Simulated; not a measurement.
Run report: PbF$_{2}$, band-structure calculation

PbF$_{2}$ (Fm-3m, 6 atoms in the cell), computed with DFT, r2SCAN, plane waves, PAW, no spin polarisation.

The structure derives from a Materials Project entry. The geometry comes from this level: r2scan-rvv10 (a point of a series of strains). It belongs to a series of runs on one base structure; here: hydrostatic strain -0.3%. Figures and captions count atoms from 1; the log counts them from 0 in places.

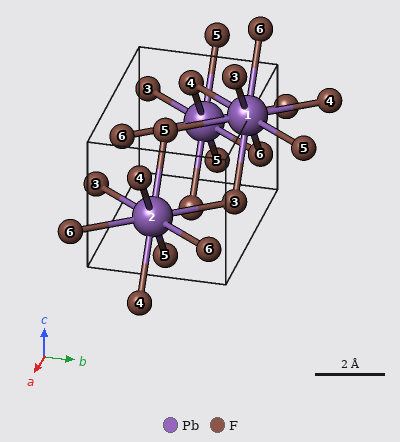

Fig. 1: The input geometry (ball-and-stick view of the cell of the calculation, seen at an oblique angle; bonded neighbours outside the cell are drawn too; atoms are numbered from 1 in the order of the input).

Input file
```yaml
crystal:
  lattice:
    - [5.872175938, 0.0, 0.0]
    - [0.0, 2.9360947574, 2.9360952229]
    - [0.0, -2.9360947574, 2.9360952229]
  atoms:
    - { symbol: Pb, position: [0.5, 0.9699092191, 0.9699092191] }
    - { symbol: Pb, position: [0.0, 0.4699092191, 0.4699092191] }
    - { symbol: F, position: [0.75, 0.9699218904, 0.4699218904] }
    - { symbol: F, position: [0.25, 0.4699218904, 0.9699218904] }
    - { symbol: F, position: [0.75, 0.4699218904, 0.9699218904] }
    - { symbol: F, position: [0.25, 0.9699218904, 0.4699218904] }
kpoints:
  mp_grid: { grid: [4, 6, 6] }
  band_path:
    path:
      - [0.0, 0.0, 0.0]
      - [0.0, 0.5000003589, -0.5000003589]
      - [0.2499996014, 0.6250004685, -0.3750002494]
      - [0.7499988043, 0.3750002692, -0.3750002692]
      - [0.4999992029, 0.5000003986, 3.96e-08]
      - [0.4999992029, 0.5000003589, -0.5000003589]
      - [0.0, 0.450000323, -0.450000323]
    npoints: 1
hamiltonian:
  xc: r2scan
scf:
  occupations: { method: fixed }
  n_extra_bands: 5
output:
  forces: true
  stress: true
  eigenvalues: true
  write_density: true
  write_potential: true
  elf: true
  volumetric_format: npy
```

Hardware: 4 threads of Arm Neoverse V2, 24 GiB of memory available, shared host.

Command:
```bash
dft run input.yaml --threads 4 --pin off --max-ram 4608MiB --backend cpu --events-out ev --progress --plain --runs-dir out
```

The program's output
```
Warning: at least one further symmetry operation maps every atom of the structure, as the run holds it, onto an atom to within 2.39e-5 (fractional), and is not used: no operation is sought that the atoms, as the run holds them, miss by more than 2.00e-5, twice crystal.symmetry.tolerance (1.0e-5). The run uses 8 unitary operations. The run imposes no operation that its atoms and lattice do not hold. Figures that only the operations left out would make equal are not made equal, and some can differ by far more than the structure misses those operations by: interpolated phonon frequencies and what the tetrahedron methods give by atom among them (crystal.symmetry.tolerance lists what is known). If the more symmetric structure is meant (of a frozen-density pass: in the run whose state it reads), write the positions to more decimals or symmetrise them. If the atoms are displaced on purpose, the operation is rightly left out
Warning: 16 further operations each map every atom onto an atom to within the bar at which the run's group was sought, crystal.symmetry.tolerance = 1.0e-5 (fractional) or twice it, and were not used: together with those that the run uses (8 unitary) they do not form a group (the best of them misses by 1.69e-5). An atom lies off a symmetric position by an amount comparable with the tolerance. The run imposes no operation that its atoms and lattice do not hold. Figures that only the operations left out would make equal are not made equal, and some can differ by far more than the structure misses those operations by: interpolated phonon frequencies and what the tetrahedron methods give by atom among them (crystal.symmetry.tolerance lists what is known). The run uses more k-points than the symmetric structure would need; if that structure is meant (of a frozen-density pass: in the run whose state it reads), write the positions to more decimals or symmetrise them, or raise the tolerance and check the reported number of operations
scf.n_extra_bands = 5 over 28 filled bands (N_el = 56.0): the run solves 33 bands
Engine: dft, aarch64-unknown-linux-gnu
Pseudopotentials: kind: paw
Pseudopotential: Pb, paw, valence charge 14, recommended cutoff 500 eV (meta_gga), Pb.paw
Pseudopotential: F, paw, valence charge 7, recommended cutoff 500 eV (meta_gga), F.paw
Functional definition: r2SCAN
  parameter k0 = 0.174
  parameter k1 = 0.065
  parameter a1 = 4.9479
  exchange = r2scan_x(k0 = k0, k1 = k1, a1 = a1)
  correlation = r2scan_c
Crystal: 6 atoms, lattice volume = 101.244 Å³
Basis set: ecut = 500 eV, 2541 PW (Γ), exchange–correlation on 180×128×128 points (64 copies of the dense FFT grid, shifted against one another)
Bands: 33, of which v1, the nominal top of the filled ones, is band 28 counted from 1 (27 counted from 0)
Symmetry: 8 space group operations
Space group: I4mm (ITA 107), of the structure as read, at distance tolerance 4.7e-5 Å
k-points: 39 of 144 (time reversal used)
Non-local potential: Pb, projectors of the file, l = 0: 2, l = 1: 2, l = 2: 2, l = 3: 2
Non-local potential: F, projectors of the file, l = 0: 2, l = 1: 2, l = 2: 1
PAW form: soft (Blöchl's): semilocal exchange-correlation on the pseudo side does not see the compensation charge
PAW frozen core: Pb, regenerated for the run's functional (the file was generated under x = pbe(κ = 0.804, μ = 0.2195149727645171), c = pbe(β = 0.06672455060314922))
PAW frozen core: F, regenerated for the run's functional (the file was generated under x = pbe(κ = 0.804, μ = 0.2195149727645171), c = pbe(β = 0.06672455060314922))
PAW one-centre angular grid: Pb, 590 points (default); XC on 160 Gauss nodes
PAW one-centre angular grid: F, 302 points (default); XC on 160 Gauss nodes
Initial density: superposition of atomic densities (neutral atoms: chi_scale 0, normalization atom), corrected by the library's trained network
Initial wavefunctions: pseudopotential atomic-orbital guess
Functional: x = r2scan, c = r2scan; τ floored in thin density (d = 2e-4 eV/Å³)
SCF iter   1: F=—  HF=-27084.396487 eV  |F-HF|=—  |Δ(HF+E_count)|=         —  Δρ=9.28e-3  dr2=7.83e-2  dr2_τ=1.15e-1  ethr=1.77e-3  ⟨swp⟩=5.1  Hψ=4562  notcnv=0  defer=112
preconditioner: auto → Resta (q_TF=auto, 2.472 Å⁻¹)  ε∞=3.6  [insulator: Δε(μ)=5.017 eV  Ē_g=17.053 eV  n_scr=28 (ndim 8)  ℏωp=27.6 eV  f_vac=0.126  ε∞_Penn≈3.6]
SCF iter   2: F=—  HF=-27084.461226 eV  |F-HF|=—  |Δ(HF+E_count)|=   6.47e-2  Δρ=3.87e-3  dr2=8.26e-3  dr2_τ=1.41e-3  ethr=1.40e-4  ⟨swp⟩=2.0  Hψ=2779  notcnv=0  defer=110
SCF iter   3: F=—  HF=-27084.460304 eV  |F-HF|=—  |Δ(HF+E_count)|=   9.23e-4  Δρ=1.40e-3  dr2=1.41e-3  dr2_τ=1.54e-4  ethr=1.48e-5  ⟨swp⟩=3.0  Hψ=2146  notcnv=0  defer=113
SCF iter   4: F=—  HF=-27084.460126 eV  |F-HF|=—  |Δ(HF+E_count)|=   1.77e-4  Δρ=3.79e-4  dr2=5.82e-5  dr2_τ=1.23e-5  ethr=2.51e-6  ⟨swp⟩=2.1  Hψ=1881  notcnv=0  defer=113
SCF iter   5: F=—  HF=-27084.460143 eV  |F-HF|=—  |Δ(HF+E_count)|=   1.66e-5  Δρ=6.32e-5  dr2=2.61e-6  dr2_τ=3.55e-7  ethr=1.04e-7  ⟨swp⟩=2.0  Hψ=1794  notcnv=0  defer=102
SCF iter   6: F=—  HF=-27084.460145 eV  |F-HF|=—  |Δ(HF+E_count)|=   2.55e-6  Δρ=1.94e-5  dr2=3.52e-7  dr2_τ=1.67e-8  ethr=4.66e-9  ⟨swp⟩=2.0  Hψ=2340  notcnv=0  defer=103
SCF iter   7: F=-27084.460145 eV  HF=-27084.460145 eV  |F-HF|=4.51e-9  |Δ(HF+E_count)|=   1.54e-8  Δρ=3.03e-6  dr2=9.66e-9  dr2_τ=3.30e-10  ethr=1.79e-10  ⟨swp⟩=15.0  Hψ=10016  notcnv=0
SCF 1 converged in 7 iterations: F = -27084.460145 eV  dr2 = 9.66e-9
  greatest PAW one-centre occupation: 0.983 electrons in one spin orbital (limit 2), on the Pb atom at site 1 (counted from 0), in its partial waves of l = 2
NSCF: frozen V_eff on 7 k-points
SCF converged after 7 iterations
Free energy (F): -27084.460145 eV
Harris-Foulkes:  -27084.460145 eV  (|F-HF|=4.51e-9)
Internal energy: -27084.460145 eV  (E = F + TS)
E sigma→0 (E₀):  -27084.460145 eV
Fermi energy:    5.104877 eV
--- Per-component energies (eV) ---
  E_band       = -272.783753
  E_kinetic    = 1404.440471
  E_local      = -4458.309058  (includes V_loc(G=0)·N_el)
  E_nonlocal   = 993.184575
  E_hartree    = 1718.783073
  E_xc         = -737.866071
  E_vxc        = -759.320223  (∫ρ·V_xc dr)
  E_paw        = -21668.348771  (= ΣΔE_a)
  E_vpaw       = -945.228807  (= ΣTr[D̂ρ^β])
  E_aug_tail   = 0.004188  (compensation charges beyond the density's cutoff)
  E_vtau       = 54.878842  (kinetic-family band-sum trace: ∫τ·v_τ [+ j·A + Jᵃ·Aᵃ] dr)
  E_ewald      = -4338.153991
  E_core_change = 1.805439  (= ΣΔE_core)
  E_smearing   = -0.000000  (= −TS)
  E_closure    = -0.000000  (closes the sum)
  Σ components = -27084.460145   (vs F -27084.460145, Δ=0.00e0)
--- Forces (eV/Å), atoms counted from 1 ---
  atom   1  Pb     0.00000000     0.00000000     0.00012707
  atom   2  Pb     0.00000000     0.00000000     0.00012707
  atom   3  F      0.00000000     0.00000000    -0.00006018
  atom   4  F      0.00000000     0.00000000    -0.00006018
  atom   5  F      0.00000000    -0.00000000    -0.00006018
  atom   6  F      0.00000000    -0.00000000    -0.00006018
  max |Σ_I F_I| component: 1.34e-5 eV/Å
--- Stress (GPa, compression-positive) ---
        2.044668      -0.000000      -0.000000
       -0.000000       2.044185       0.000000
        0.000000       0.000000       2.044173
  P = ⅓ Tr σ = 2.0443 GPa (20.443 kbar)
--- Band table (eV; the first three rows and the last of 39) ---
  k-point 0: bands = ["-17.5464", "-17.2641", "-17.1477", "-16.9126", "-9.8548", "-9.8548", "-9.8548", "-9.8409", "-9.7995", "-9.7995", "-9.7735", "-9.7567", "-9.7567", "-9.6069", "-1.5709", "0.5615", "1.1352", "1.1352", "2.2366", "2.2366", "2.2366", "2.7496", "2.7496", "2.7496", "3.1761", "3.1836", "3.1836", "4.9590", "10.0243", "12.4261", "12.4261", "12.4261", "13.6467"]
  k-point 1: bands = ["-17.5107", "-17.2482", "-17.1643", "-16.9448", "-9.8475", "-9.8434", "-9.8344", "-9.8168", "-9.8019", "-9.7970", "-9.7795", "-9.7625", "-9.7343", "-9.6280", "-1.5377", "0.1483", "1.1600", "1.2450", "2.0994", "2.1121", "2.2913", "2.6444", "2.8378", "2.9190", "3.1103", "3.1791", "3.2865", "5.0251", "10.4736", "11.7074", "12.5834", "12.5919", "12.7972"]
  k-point 2: bands = ["-17.4189", "-17.2177", "-17.1997", "-17.0257", "-9.8280", "-9.8255", "-9.8229", "-9.8056", "-9.7928", "-9.7789", "-9.7774", "-9.7371", "-9.6924", "-9.6785", "-1.3996", "-0.5369", "1.2788", "1.5443", "1.8379", "1.9641", "2.3538", "2.4139", "2.4466", "2.9181", "2.9759", "3.1513", "4.1568", "5.0649", "10.9584", "11.4871", "11.6925", "12.7815", "12.9813"]
  k-point 38: bands = ["-17.2062", "-17.2062", "-17.2062", "-17.2062", "-9.8235", "-9.8235", "-9.7895", "-9.7895", "-9.7566", "-9.7566", "-9.6850", "-9.6850", "-9.6850", "-9.6850", "-1.5146", "-1.5146", "0.9603", "0.9603", "2.0424", "2.0424", "2.0424", "2.0424", "3.1099", "3.1099", "3.2501", "3.2501", "5.1049", "5.1049", "11.7189", "11.7189", "11.7189", "11.7189", "12.9878"]
```

File bands.tsv
```
# k_distance	band_0	band_1	band_2	band_3	band_4	band_5	band_6	band_7	band_8	band_9	band_10	band_11	band_12	band_13	band_14	band_15	band_16	band_17	band_18	band_19	band_20	band_21	band_22	band_23	band_24	band_25	band_26	band_27	band_28	band_29	band_30	band_31	band_32
# fermi_ev = 5.104877
# lock_threshold_ev = 1e-6
# [0, 0, 0] at k_distance = 0.000000
# [0, 0.5000003589, -0.5000003589] at k_distance = 1.069991
# [0.2499996014, 0.6250004685, -0.3750002494] at k_distance = 1.448290
# [0.7499988043, 0.3750002692, -0.3750002692] at k_distance = 2.103523
# [0.4999992029, 0.5000003986, 0.0000000396] at k_distance = 2.758756
# [0.4999992029, 0.5000003589, -0.5000003589] at k_distance = 3.515354
# [0, 0.450000323, -0.450000323] at k_distance = 4.060944
# levels_relative_to = fermi_ev
# free_energy_ev = -27084.460145
# largest_residual_norms_ev = 1.884e-4 2.286e-4 2.542e-4 2.416e-4 1.678e-4 1.649e-4 1.030e-3 1.641e-4 1.019e-3 8.741e-4 9.398e-4 1.841e-4 2.461e-4 2.056e-4 4.651e-4 5.509e-4 9.044e-4 1.645e-3 1.112e-3 1.019e-3 1.287e-3 1.282e-3 8.685e-4 1.030e-3 9.184e-4 1.153e-3 1.488e-3 1.710e-3 2.298e-3 1.895e-3 1.565e-3 2.412e-3 1.901e-3
0.000000	-22.651276	-22.368960	-22.252602	-22.017431	-14.959715	-14.959715	-14.959713	-14.945765	-14.904353	-14.904352	-14.878355	-14.861560	-14.861560	-14.711772	-6.675827	-4.543377	-3.969675	-3.969674	-2.868311	-2.868294	-2.868293	-2.355311	-2.355310	-2.355304	-1.928797	-1.921296	-1.921295	-0.145881	4.919455	7.321180	7.321191	7.321192	8.541811
1.069991	-22.368963	-22.368963	-22.252598	-22.252598	-14.945764	-14.945764	-14.878356	-14.878356	-14.861560	-14.861560	-14.861559	-14.861559	-14.711774	-14.711774	-6.675832	-6.675832	-3.969683	-3.969683	-3.969668	-3.969668	-1.928797	-1.928797	-1.921298	-1.921298	-1.921296	-1.921296	-0.145861	-0.145860	4.919458	4.919459	8.541804	8.541805	8.541817
1.448290	-22.391328	-22.332949	-22.290906	-22.239116	-14.933751	-14.933243	-14.892886	-14.890761	-14.878613	-14.874382	-14.851431	-14.817442	-14.756724	-14.756085	-6.591484	-6.444096	-3.906180	-3.901394	-3.729794	-3.609424	-2.434940	-2.375380	-2.098590	-2.079501	-1.960541	-1.935882	-0.247600	-0.038135	5.377834	5.843716	7.121762	7.888911	8.236638
2.103523	-22.391327	-22.332949	-22.290906	-22.239116	-14.933751	-14.933243	-14.892886	-14.890761	-14.878613	-14.874382	-14.851431	-14.817441	-14.756724	-14.756085	-6.591484	-6.444096	-3.906182	-3.901394	-3.729793	-3.609422	-2.434941	-2.375384	-2.098589	-2.079501	-1.960542	-1.935883	-0.247598	-0.038135	5.377838	5.843719	7.121758	7.888906	8.236637
2.758756	-22.355382	-22.355382	-22.285632	-22.285632	-14.945881	-14.945881	-14.945880	-14.945880	-14.869791	-14.869791	-14.869791	-14.869791	-14.734527	-14.734527	-6.093576	-6.093576	-3.419407	-3.419407	-3.068534	-3.068534	-3.068533	-3.068533	-2.531378	-2.531378	-2.531373	-2.531373	-0.085117	-0.085117	5.350706	5.350706	8.321258	8.321258	8.321260
3.515354	-22.311106	-22.311106	-22.311106	-22.311106	-14.928377	-14.928377	-14.894405	-14.894405	-14.861503	-14.861503	-14.789923	-14.789922	-14.789922	-14.789922	-6.619492	-6.619492	-4.144536	-4.144536	-3.062517	-3.062516	-3.062512	-3.062511	-1.994937	-1.994937	-1.854748	-1.854748	0.000000	0.000000	6.614013	6.614014	6.614022	6.614022	7.882882
4.060944	-22.376153	-22.366140	-22.255457	-22.247049	-14.944608	-14.944476	-14.879513	-14.878993	-14.864053	-14.864053	-14.861554	-14.858188	-14.717510	-14.715765	-6.670668	-6.637993	-3.986610	-3.947242	-3.947227	-3.928628	-1.986281	-1.954208	-1.946957	-1.929706	-1.929704	-1.903064	-0.188221	-0.131464	4.921598	5.005807	8.388668	8.428450	8.516625
```

File rho_z.tsv
```
# z_ang	rho[e/angstrom^3]
# format = dft-planar-average/11
# lattice	5.872175938	0.000000000	0.000000000
# lattice	0.000000000	2.936094757	2.936095223
# lattice	0.000000000	-2.936094757	2.936095223
# sites	6
# site	82	2.936087969	0.000000000	5.695491650
# site	82	0.000000000	0.000000000	2.759396427
# site	9	4.404131954	1.468047379	4.227518447
# site	9	1.468043984	-1.468047379	4.227518447
# site	9	4.404131954	-1.468047379	4.227518447
# site	9	1.468043984	1.468047379	4.227518447
0.000000	1.114658e0
0.129758	9.141652e-1
0.259517	6.676425e-1
0.389275	4.521813e-1
0.519033	2.995297e-1
0.648791	2.032967e-1
0.778550	1.509744e-1
0.908308	1.341625e-1
1.038066	1.485847e-1
1.167825	1.979981e-1
1.297583	2.905809e-1
1.427341	4.385440e-1
1.557100	6.497517e-1
1.686858	8.962028e-1
1.816616	1.103232e0
1.946374	1.188403e0
2.076133	1.114658e0
2.205891	9.141652e-1
2.335649	6.676425e-1
2.465408	4.521813e-1
2.595166	2.995297e-1
2.724924	2.032967e-1
2.854682	1.509744e-1
2.984441	1.341625e-1
3.114199	1.485847e-1
3.243957	1.979981e-1
3.373716	2.905809e-1
3.503474	4.385440e-1
3.633232	6.497517e-1
3.762990	8.962028e-1
3.892749	1.103232e0
4.022507	1.188403e0
```

File v_z.tsv
```
# z_ang	v_es[eV]	v_tot[eV]
# format = dft-planar-average/11
# xc	r2scan
# density_cutoff_ev	2000
# datasets	Pb=:simpson_from_first_knot:soft:shift=0	F=:simpson_from_first_knot:soft:shift=0
# lattice	5.872175938	0.000000000	0.000000000
# lattice	0.000000000	2.936094757	2.936095223
# lattice	0.000000000	-2.936094757	2.936095223
# sites	6
# site	82	2.936087969	0.000000000	5.695491650
# site	82	0.000000000	0.000000000	2.759396427
# site	9	4.404131954	1.468047379	4.227518447
# site	9	1.468043984	-1.468047379	4.227518447
# site	9	4.404131954	-1.468047379	4.227518447
# site	9	1.468043984	1.468047379	4.227518447
0.000000	3.431347e-1	-1.198032e1
0.129758	1.097206e0	-1.078841e1
0.259517	2.365159e0	-8.766990e0
0.389275	4.018575e0	-6.156988e0
0.519033	5.816080e0	-3.356812e0
0.648791	7.133908e0	-1.111233e0
0.778550	7.940074e0	4.117489e-1
0.908308	8.330278e0	1.084022e0
1.038066	7.987810e0	4.978999e-1
1.167825	7.206255e0	-9.752799e-1
1.297583	5.937658e0	-3.162368e0
1.427341	4.154219e0	-5.945930e0
1.557100	2.476624e0	-8.589400e0
1.686858	1.175928e0	-1.066317e1
1.816616	3.803161e-1	-1.192250e1
1.946374	1.191364e-1	-1.232311e1
2.076133	3.431347e-1	-1.198032e1
2.205891	1.097206e0	-1.078841e1
2.335649	2.365159e0	-8.766990e0
2.465408	4.018575e0	-6.156988e0
2.595166	5.816080e0	-3.356812e0
2.724924	7.133908e0	-1.111233e0
2.854682	7.940074e0	4.117489e-1
2.984441	8.330278e0	1.084022e0
3.114199	7.987810e0	4.978999e-1
3.243957	7.206255e0	-9.752799e-1
3.373716	5.937658e0	-3.162368e0
3.503474	4.154219e0	-5.945930e0
3.633232	2.476624e0	-8.589400e0
3.762990	1.175928e0	-1.066317e1
3.892749	3.803161e-1	-1.192250e1
4.022507	1.191364e-1	-1.232311e1
```

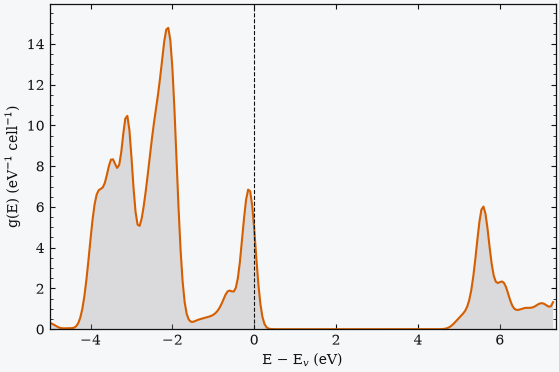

Fig. 2: Density of states (the curve is built from the levels of the k mesh with Gaussians 0.3 eV wide, which also blur the band edges), with energies from the valence-band top. There is a gap of 4.92 eV on the k-point mesh. Small ripples come from the finite k-point mesh.

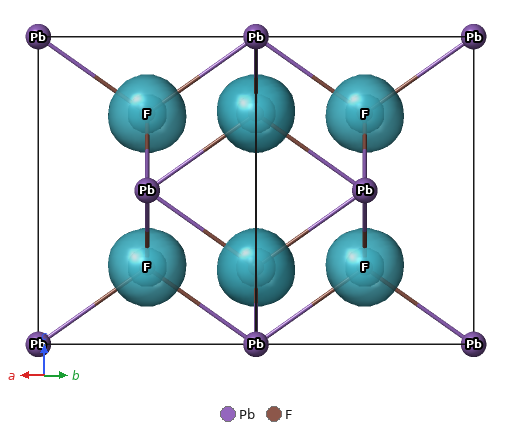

Fig. 3: Isosurface of the ELF at 0.75 (cyan), seen along [110]. Core shells and regions of very low density are left out. Sticks mark near contacts. The outline is the cell set on symmetry axes. Profiles from the grid: Pb–F (2.54 Å): the ELF is about 0.10 at the midpoint, which marks a largely ionic contact. The fields are those of the smooth PAW valence density.

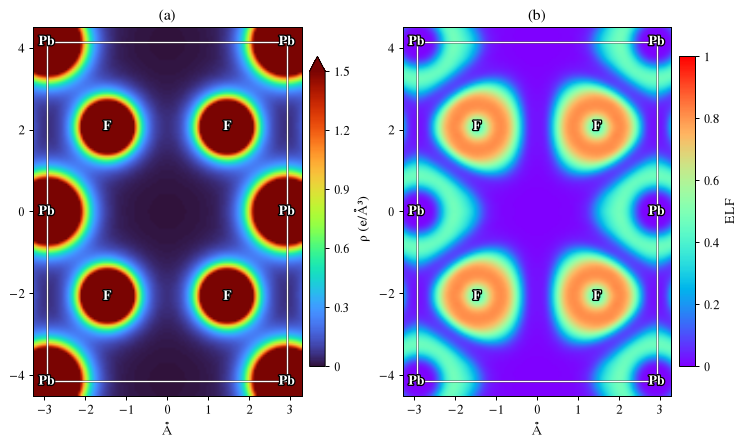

Fig. 4: (a) valence charge density (pseudo); (b) electron localisation function on the (011̄) plane of the conventional cell. Atoms in the plane: Pb and F. Pb–F (2.54 Å): ρ at the midpoint is about 0.26 e/Å³; the ELF is about 0.10 at the midpoint (ionic bonding with no shared pair). Away from the nuclei the density in this plane falls to 0.004 e/Å³ at its lowest.

Key numbers

| quantity | value |
| --- | --- |
| outcome | converged |
| space group (tolerance 0.01 Å) | Fm-3m (225) |
| electrons treated | 56 |
| free energy | −27084.4601 eV |
| Fermi energy | 5.105 eV |
| gap on the k-point mesh | 4.92 eV |
| pressure | 2.04 GPa |
| largest force (length of the vector) | under 0.001 eV/Å |
| wall time | 8.2 s (CPU time 32 s) |
| peak memory | 0.59 GiB |

Remarks

Spin–orbit coupling is left out, which matters for Pb.
